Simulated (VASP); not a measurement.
# Absorption of Sr2H3I from time-dependent hybrids, part 2 of 3

Which functionals bind an exciton in Sr2H3I? The cell has space group P-3m1, a computed entry that need not be the common form of this compound. The start is a computed cell from the Materials Project.

VASP 6.6.1, plane waves and PAW; the level of theory is named at each step.

So far. Step 2 (Relaxation): At LDA, with these data sets, the largest force is down to 0.0017 eV/Å.

## Step 4: Empty bands, functional LDA

Level of this step: LDA; plane waves and PAW (I, Sr_sv, H) (VASP).

ALGO = Exact diagonalises the converged Hamiltonian in one step, and LOPTICS writes the k-derivatives of the orbitals (WAVEDER), which give the transition dipoles.

INCAR reads:

```
SYSTEM = Sr2H3I
PREC = Accurate
ENCUT = 300
ISMEAR = 0
SIGMA = 0.01
LREAL = .FALSE.
GGA = CA
NBANDS = 32
ALGO = Exact
NELM = 1
LWAVE = .TRUE.
LCHARG = .FALSE.
LOPTICS = .TRUE.
NEDOS = 1000
CSHIFT = 0.1
```

POSCAR reads:

```
Sr2H3I
1.0
    4.2427287671      0.0000000000      0.0000000000
   -2.1213643835      3.6743108937      0.0000000000
    0.0000000000      0.0000000000      7.6827474300
I Sr H
1 2 3
Direct
    0.0000000000      0.0000000000      0.0000000000
    0.6666666700      0.3333333300      0.6786412281
    0.3333333300      0.6666666700      0.3213587719
    0.0000000000      0.0000000000      0.5000000000
    0.6666666700      0.3333333300      0.3595851696
    0.3333333300      0.6666666700      0.6404148304
```

KPOINTS reads:

```
Automatic mesh
0
Gamma
3 3 2
0 0 0
```

Potentials, in the order of the species: I, Sr_sv and H (PBE family, release 64).

On the command line:

```bash
> mpirun -np 4 vasp_std
```

Output:

```text
[banner, memory and clock lines left out]
running    4 mpi-ranks, on    1 nodes
 distrk:  each k-point on    4 cores,    1 groups
 distr:  one band on    1 cores,    4 groups

 POSCAR found type information on POSCAR I SrH
 POSCAR found :  3 types and       6 ions
 [... a notice as in an earlier step ...]

 LDA part: xc-table for (Slater(with rela. corr.)+CA(PZ))
 , standard interpolation
 found WAVECAR, reading the header
  number of bands has changed, file:    22 present:    32
  trying to continue reading WAVECAR, but it might fail
 POSCAR, INCAR and KPOINTS ok, starting setup
 FFT: planning ... GRIDC
 FFT: planning ... GRID_SOFT
 FFT: planning ... GRID
 reading WAVECAR
 random initialization beyond band           22
 the WAVECAR file was read successfully
 initial charge from wavefunction
 entering main loop
       N       E                     dE             d eps       ncg     rms          rms(c)
DIA:   1    -0.212271990105E+02   -0.21227E+02    0.00000E+00     0   0.000E+00
   1 F= -.21227199E+02 E0= -.21227199E+02  d E =-.396633E-31
 writing wavefunctions
 optical routines
 imaginary and real dielectric function
 recalculating local potential from charge density
 direction            1
 direction            2
 direction            3
```

The job ended after 7.2 s (4 MPI ranks of AMD EPYC 9R45, shared host; peak memory 0.7 GiB; 24 s of CPU time).

From OUTCAR (step 4):

```text
The static configuration has the point symmetry D_3d.

 Found      6 irreducible k-points:

   k-points           NKPTS =      6   k-points in BZ     NKDIM =      6   number of bands    NBANDS=     32

   NELECT =      30.0000    total number of electrons

 E-fermi :   3.1592

 k-point     1 :       0.0000    0.0000    0.0000
  band No.  band energies     occupation
    ...
     11      -1.8160      2.00000
     12       0.4974      2.00000
     13       0.5277      2.00000
     14       0.5277      2.00000
     15       2.9664      2.00000
     16       5.5689      0.00000
     17       5.6278      0.00000
     18       5.6278      0.00000
     19       5.7089      0.00000
     20       5.7089      0.00000
    ...

 k-point     2 :       0.3333   -0.0000    0.0000
  band No.  band energies     occupation
    ...
     11      -1.1308      2.00000
     12      -0.5729      2.00000
     13       0.0948      2.00000
     14       0.2099      2.00000
     15       1.0945      2.00000
     16       5.6326      0.00000
     17       5.9755      0.00000
     18       6.0697      0.00000
     19       6.2255      0.00000
     20       6.7804      0.00000
    ...

  Total       -2.3055420     -2.3055420     -2.6539497     -0.0000000      0.0000000      0.0000000
  in kB      -30.8422385    -30.8422385    -35.5030405     -0.0000000      0.0000000      0.0000000
  external PRESSURE =     -32.3958392 kB  Pullay stress =       0.0000000 kB

 POSITION                                       TOTAL-FORCE (eV/Angst)
 -----------------------------------------------------------------------------------
      0.00000      0.00000      0.00000         0.000000      0.000000      0.000000
      2.12136      1.22477      5.21383         0.000000     -0.000000      0.051172
     -0.00000      2.44954      2.46892        -0.000000      0.000000     -0.051172
      0.00000      0.00000      3.84137         0.000000      0.000000      0.000000
      2.12136      1.22477      2.76260         0.000000     -0.000000     -0.008097
     -0.00000      2.44954      4.92015         0.000000      0.000000      0.008097
 -----------------------------------------------------------------------------------
    total drift:                               -0.000000     -0.000000      0.000000

  FREE ENERGIE OF THE ION-ELECTRON SYSTEM (eV)
  ---------------------------------------------------
  free  energy   TOTEN  =       -21.2271990105 eV

  energy  without entropy=      -21.2271990105  energy(sigma->0) =      -21.22719901

 plasma frequency squared (from intraband transitions) (eV^2)
  --------------------------------------------------------------------------------------
       0.000       0.000       0.000
       0.000       0.000      -0.000
      -0.000       0.000       0.000

[... 7 parts as in an earlier step ...]

[... 5 further parts left out ...]
```

WAVECAR now holds 32 bands for 30 electrons. Its independent-particle dielectric tensor has xx, yy, zz = 6.7, 6.7, 5.1 on this mesh, which isn't tested for convergence in mesh or bands and lacks local fields.

## Step 5: Casida equation on LDA

This step: time-dependent LDA, Casida form; plane waves and PAW (I, Sr_sv, H) (VASP 6.6.1).

The Casida equation, in the Tamm-Dancoff approximation (ANTIRES = 0), couples the pairs by a local exchange-correlation kernel; a semilocal kernel is short-ranged. On this coarse mesh the spectra break into peaks of single stars of k points, and those at the smallest gap weigh too much.

INCAR reads:

```
SYSTEM = Sr2H3I
PREC = Accurate
ENCUT = 300
ISMEAR = 0
SIGMA = 0.01
LREAL = .FALSE.
GGA = CA
NBANDS = 32
ALGO = TDHF
NBANDSO = 4
NBANDSV = 5
OMEGAMAX = 25
NEDOS = 1000
CSHIFT = 0.1
PRECFOCK = Fast
LWAVE = .FALSE.
LCHARG = .FALSE.
ANTIRES = 0
LFXC = .TRUE.
LADDER = .FALSE.
```

POSCAR is that of step 4.

KPOINTS is that of step 4.

On the command line:

```bash
> mpirun -np 4 vasp_std
```

Output:

```text
[banner, memory and clock lines left out]
running    4 mpi-ranks, on    1 nodes
 distrk:  each k-point on    4 cores,    1 groups
 distr:  one band on    1 cores,    4 groups

 POSCAR found type information on POSCAR I SrH
 POSCAR found :  3 types and       6 ions
|                                                                             |
|               ----> ADVICE to this user running VASP <----                  |
|                                                                             |
|     You enforced a specific xc type in the INCAR file but a different       |
|     [... a line on the potential file left out ...]
|     I HOPE YOU KNOW WHAT YOU ARE DOING!                                     |
|                                                                             |

|                                                                             |
|           W    W    AA    RRRRR   N    N  II  N    N   GGGG   !!!           |
|           W    W   A  A   R    R  NN   N  II  NN   N  G    G  !!!           |
|           W    W  A    A  R    R  N N  N  II  N N  N  G       !!!           |
|           W WW W  AAAAAA  RRRRR   N  N N  II  N  N N  G  GGG   !            |
|           WW  WW  A    A  R   R   N   NN  II  N   NN  G    G                |
|           W    W  A    A  R    R  N    N  II  N    N   GGGG   !!!           |
|                                                                             |
|     The default for ENCUTGWSOFT is different in this version of VASP.       |
|     please manually set ENCUTGWSOFT =200 in the INCAR file.                 |
|                                                                             |

 LDA part: xc-table for (Slater(with rela. corr.)+CA(PZ))
 , standard interpolation
 found WAVECAR, reading the header
 POSCAR, INCAR and KPOINTS ok, starting setup
 FFT: planning ... GRIDC
 FFT: planning ... GRID_SOFT
 FFT: planning ... GRID
 reading WAVECAR
 the WAVECAR file was read successfully
 initial charge from wavefunction
 available memory per node:     68.97 GB, setting MAXMEM to     70628

 The Fermi energy was updated, please check that it is located mid-gap
 values below the HOMO (VB) or above the LUMO (CB) will cause erroneous energies
 E-fermi :   3.9705

 the WAVEDER file was read successfully
 responsefunction array rank=     792
 LDA part: xc-table for (Slater(with rela. corr.)+CA(PZ))
 , standard interpolation

 min. memory requirement per mpi rank     51.4 MB, per node    205.4 MB

 Doing            0  frequencies on each core in blocks of            0
 parallelization over k-points
 Using distributed matrix
 Using distributed eigensolver
 allocating two-electron 4 orbital integral table    4    5    4    5
 BSE setting up matrix
 available memory per node:     68.96 GB, setting MAXMEM to     70619
 Calculate matrix elements of the BSE Hamiltonian:
 Workload is divided into blocks of two-electron 4 orbital integrals computed in
  parallel.
 Each block/integral has dimensions  of (   4,   5,   4,   5) orbitals
 Total number of blocks/integrals:                  171
 Number of spins:                                     1
 Number of kpoints:                                  18
 Spin channel:                                        1
  Number of blocks of unoccupied bands:               1
  Number of blocks of occupied bands:                 1
 Number of rows/columns of blocks:                   18

                                                        Time (sec)
               Integrals                 Ranks       Real         CPU
  [         1 -         72/       171]     4         0.08        0.00
  [        73 -        144/       171]     4         0.16        0.00
  [       145 -        171/       171]     4         0.20        0.00

 BSE redistributing all elements
 BSE diagonalizing matrix PDSYEVX_ZHEEVX_DESC
 BSE calculating oscillator strength
```

It took 1 s on 4 MPI ranks; peak memory 0.4 GiB; 1.8 s of CPU time.

OUTCAR, selected parts (step 5):

```text
   k-points           NKPTS =      6   k-points in BZ     NKDIM =     18   number of bands    NBANDS=     32

   NELECT =      30.0000    total number of electrons

 E-fermi :   3.9705

[... 7 parts as in an earlier step ...]

[... 2 further parts left out ...]
```

Numbers from this step:

```
lowest excitation : 2.252 eV
```

The imaginary dielectric function has structure finer than the step of the table below, so its rows give means over 1 eV, whole bins alone (the curve runs from 0 to 25 eV). Peaks (eV: height): xx 2.4: 14.3, 2.8: 11.3, 5.0: 12.9, 6.2: 10.3, 6.9: 5.33; yy 2.4: 14.3, 2.8: 11.3, 5.0: 12.8, 6.2: 10.3, 6.9: 5.36; zz 4.6: 8.58, 5.2: 20.4, 6.6: 5.47.

From 4 filled and 5 empty bands alone, without any pair above OMEGAMAX = 25 eV, so strength is missing wherever others contribute; lines are broadened by CSHIFT, which also makes the tail under the first line. Imaginary dielectric function against photon energy; means over each step:

```
photon energy (eV)       xx       yy       zz
                 1    0.128    0.128   0.0317
                 2     3.96     3.96    0.569
                 3     3.59     3.59    0.192
                 4     1.02     1.02     1.64
                 5     8.85     8.84     9.38
                 6     6.39     6.38     4.89
                 7     2.89     2.96     3.72
                 8    0.946    0.966    0.339
                 9   0.0988   0.0996   0.0747
                10   0.0432   0.0437   0.0368
                11   0.0258   0.0260   0.0224
                12   0.0172   0.0174   0.0150
                13   0.0123   0.0124   0.0107
                14  0.00915  0.00922  0.00796
                15  0.00706  0.00708  0.00613
                16  0.00556  0.00560  0.00482
                17  0.00449  0.00451  0.00387
                18  0.00368  0.00369  0.00317
                19  0.00306  0.00307  0.00263
                20  0.00256  0.00258  0.00221
                21  0.00218  0.00220  0.00188
                22  0.00187  0.00189  0.00161
                23  0.00162  0.00162  0.00139
                24  0.00141  0.00142  0.00121
```

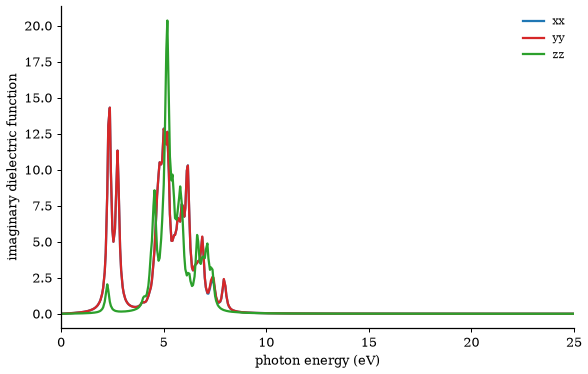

Imaginary dielectric function, plotted against photon energy.

The lowest excitation lies at 2.252 eV, +5 meV against the direct gap of these orbitals. Peak heights aren't converged with the mesh, least of all at the onset.

## Step 6: Orbitals for ground state at HSE06

This step: LDA; plane waves and PAW (I, Sr_sv, H) (VASP 6.6.1).

A hybrid converges faster from good orbitals, so a cheap LDA run writes WAVECAR first.

INCAR reads:

```
SYSTEM = Sr2H3I
PREC = Accurate
ENCUT = 300
EDIFF = 1E-05
NELM = 100
ISMEAR = 0
SIGMA = 0.01
LREAL = .FALSE.
ALGO = Normal
GGA = CA
NBANDS = 21
LORBIT = 11
LWAVE = .TRUE.
LCHARG = .FALSE.
KPAR = 2
NCORE = 2
```

POSCAR is that of step 5.

KPOINTS is that of step 5.

On the command line:

```bash
> mpirun -np 4 vasp_std
```

Output:

```text
[banner, memory and clock lines left out]
running    4 mpi-ranks, on    1 nodes
 distrk:  each k-point on    2 cores,    2 groups
 distr:  one band on    2 cores,    1 groups

 POSCAR found type information on POSCAR I SrH
 POSCAR found :  3 types and       6 ions
 [... a notice as in an earlier step ...]

 LDA part: xc-table for (Slater(with rela. corr.)+CA(PZ))
 , standard interpolation
 POSCAR, INCAR and KPOINTS ok, starting setup
 FFT: planning ... GRIDC
 FFT: planning ... GRID_SOFT
 FFT: planning ... GRID
 WAVECAR not read
 entering main loop
       N       E                     dE             d eps       ncg     rms          rms(c)
DAV:   1     0.113927262513E+03    0.11393E+03   -0.10150E+04   260   0.800E+02
DAV:   2    -0.117963885569E+02   -0.12572E+03   -0.12127E+03   324   0.208E+02
DAV:   3    -0.223336454774E+02   -0.10537E+02   -0.10478E+02   400   0.483E+01
DAV:   4    -0.227805016482E+02   -0.44686E+00   -0.44595E+00   384   0.891E+00
DAV:   5    -0.227872629237E+02   -0.67613E-02   -0.67611E-02   363   0.113E+00    0.247E+01
DAV:   6    -0.216529992474E+02    0.11343E+01   -0.11760E+00   272   0.504E+00    0.152E+01
DAV:   7    -0.212360468402E+02    0.41695E+00   -0.24948E+00   297   0.781E+00    0.274E+00
DAV:   8    -0.212293894841E+02    0.66574E-02   -0.39175E-01   337   0.282E+00    0.189E+00
DAV:   9    -0.212281297095E+02    0.12598E-02   -0.18766E-02   315   0.593E-01    0.930E-01
DAV:  10    -0.212273699165E+02    0.75979E-03   -0.64381E-03   302   0.405E-01    0.157E-01
DAV:  11    -0.212272394795E+02    0.13044E-03   -0.40472E-04   376   0.111E-01    0.815E-02
DAV:  12    -0.212272052371E+02    0.34242E-04   -0.14169E-04   331   0.599E-02    0.639E-02
DAV:  13    -0.212271991259E+02    0.61112E-05   -0.31891E-05   289   0.313E-02
   1 F= -.21227199E+02 E0= -.21227199E+02  d E =-.301813E-93
 writing wavefunctions
```

The job ended after 1.4 s (4 MPI ranks; peak memory 0.43 GiB).

Parts of OUTCAR (step 6):

```text
   k-points           NKPTS =      6   k-points in BZ     NKDIM =      6   number of bands    NBANDS=     21

   NELECT =      30.0000    total number of electrons

 E-fermi :   3.2223

 k-point     1 :       0.0000    0.0000    0.0000
  band No.  band energies     occupation
    ...
     11      -1.8164      2.00000
     12       0.4969      2.00000
     13       0.5274      2.00000
     14       0.5274      2.00000
     15       2.9657      2.00000
     16       5.5690      0.00000
     17       5.6276      0.00000
     18       5.6276      0.00000
     19       5.7085      0.00000
     20       5.7085      0.00000
    ...

  Total       -2.3009271     -2.3009271     -2.6476761     -0.0000000      0.0000000      0.0000000
  in kB      -30.7805035    -30.7805035    -35.4191157     -0.0000000      0.0000000      0.0000000
  external PRESSURE =     -32.3267076 kB  Pullay stress =       0.0000000 kB

 POSITION                                       TOTAL-FORCE (eV/Angst)
 -----------------------------------------------------------------------------------
      0.00000      0.00000      0.00000         0.000000      0.000000      0.000000
      2.12136      1.22477      5.21383         0.000000      0.000000      0.049270
     -0.00000      2.44954      2.46892        -0.000000      0.000000     -0.049270
      0.00000      0.00000      3.84137         0.000000      0.000000      0.000000
      2.12136      1.22477      2.76260         0.000000     -0.000000     -0.008088
     -0.00000      2.44954      4.92015        -0.000000      0.000000      0.008088
 -----------------------------------------------------------------------------------
    total drift:                               -0.000000     -0.000000      0.000000

  FREE ENERGIE OF THE ION-ELECTRON SYSTEM (eV)
  ---------------------------------------------------
  free  energy   TOTEN  =       -21.2271991259 eV

  energy  without entropy=      -21.2271991259  energy(sigma->0) =      -21.22719913

[... 8 parts as in an earlier step ...]

[... 8 further parts left out ...]
```

This step gave:

| Quantity | Value |
| --- | --- |
| Fermi energy | 3.222 eV |
| pressure | -3.233 GPa |
| gap on the k-mesh | 1.784 eV |
| least direct gap on the k-mesh | 2.248 eV |

The run ends at a pressure of -3.23 GPa, with forces up to 0.049 eV/Å.

(Part 2 of 3 ends here.)

[Lines on the potential files, build, host, timing and source positions are cut from VASP's logs without a mark.]

[Logs are printed without paths, hosts, clocks, repeated set-up lines and the standing remarks that a program may print on its own settings, such as how far it seeks lower states.]

[Hosts, paths, dates, database ids (printed as entryN), source tags and the programs' standing remarks are cut or masked in the printed files.]

[Pressures printed for these runs are not shown converged in the cutoff: they can be off by several GPa and have the wrong sign.]

[In band tables of VASP the shares of atoms and orbitals are scaled to a sum of 1 inside the atoms' spheres.]
